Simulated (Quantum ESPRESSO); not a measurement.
# The band structure of SiC

Moissanite 3C (SiC) in the cubic space group F4̄3m, with a = 4.358 Å. These bands were calculated in Quantum ESPRESSO with the PBE functional (a plane-wave cutoff of 1007 eV). Dots are the computed points. Zero is the top of the valence band.

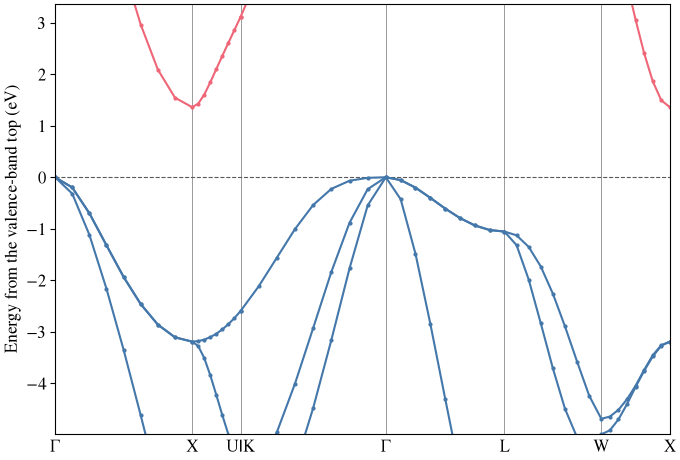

Along this path the valence-band top lies at Γ and the conduction-band bottom at X. The gap between them is 1.36 eV and indirect; the smallest vertical gap is 4.55 eV, at X. Gaps from PBE tend to fall short of measured ones, often by a third or more.

Measured cost of this study's runs, whether or not they are used above (Quantum ESPRESSO's pw.x, PBE, SiC, 2 atoms, cutoff 74 Ry), all on 4 MPI ranks of Arm Neoverse V2, shared host:

| run | k-mesh | wall time |
| --- | --- | --- |
| SCF | 8×8×8 | 1.8 s |
| bands at fixed density | – | 1.3 s |

Each time is that of one step. Some steps read the files of earlier runs, which need not all be listed here.

[This study's Quantum ESPRESSO runs used version 7.5.]
